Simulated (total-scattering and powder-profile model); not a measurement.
# Thermal motion in the pair distribution function of Rb₂MoS₄

Rb₂MoS₄ in the orthorhombic space group Pnma, with a = 9.660 Å, b = 7.035 Å and c = 12.436 Å. G(r) was computed for neutrons from the same positions with three strengths of thermal motion, and cut at Q = 25 Å⁻¹.

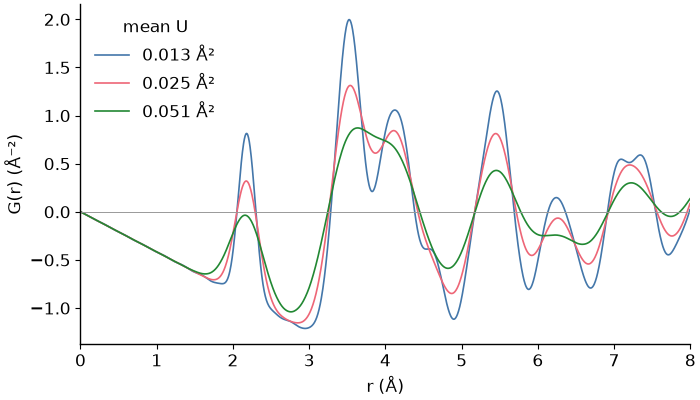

The highest peak shown, at 3.52 Å, sinks from 2.0 to 0.9 Å⁻² as the mean square displacement of the atoms (along one direction) goes from 0.013 to 0.051 Å². A pair's distance spreads by the displacements of both atoms, so its peak has the variance Uᵢ + Uⱼ; the number of pairs, and with it the area, stays. The model lets near neighbours move partly together, which keeps the first peaks sharper than the far ones.
